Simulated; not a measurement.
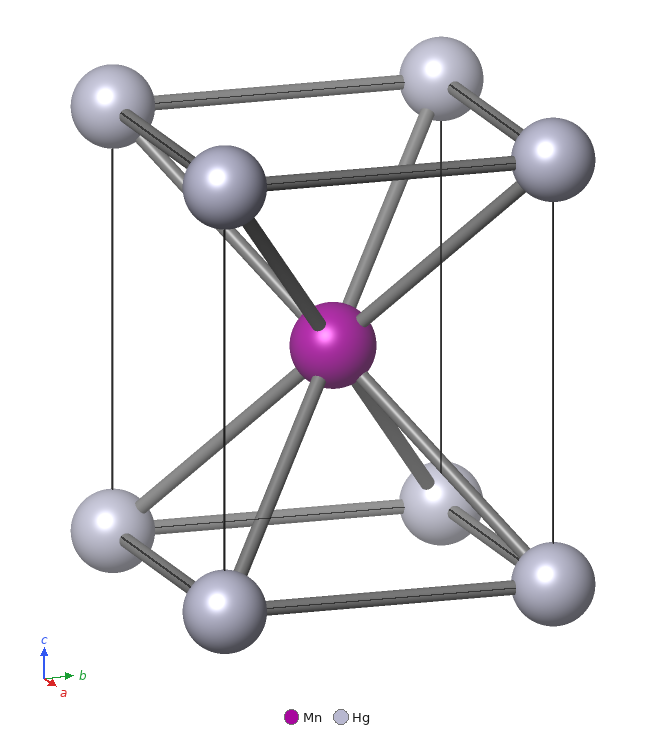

An orthographic ball-and-stick view of the structure, from a general direction. The conventional unit cell is outlined; an atom on or near a face, edge or corner is repeated at each equivalent position. Cell: a = 3.053 Å, b = 3.053 Å, c = 3.853 Å, α = 90.00°, β = 90.00°, γ = 90.00°.

Chemical formula MnHg. It belongs to space group P4/mmm (No. 123) and has a primitive tetragonal lattice. The structure is of the kind named CuAu (L1₀) type. Content of the cell: 1 Mn, 1 Hg (Z = 1). Around each Mn lie eight Hg and four Mn in a cuboctahedral arrangement (about 2.9 Å to Hg, 3.1 Å to Mn). Each Hg has eight Mn and four Hg in a cuboctahedral arrangement (about 2.9 Å to Mn, 3.1 Å to Hg). The bonds build a three-dimensional framework.

The structure was taken from a structure as deposited in the Crystallography Open Database, with elements exchanged, so it need not be a known form of the compound. The geometry comes from a coarse first relaxation with DFT PBE, scalar-relativistic, plane waves, PAW.

The PBE cell relaxation behind this (2 atoms in its input) needed 35 s on one thread (processor not recorded). The program was a development build.
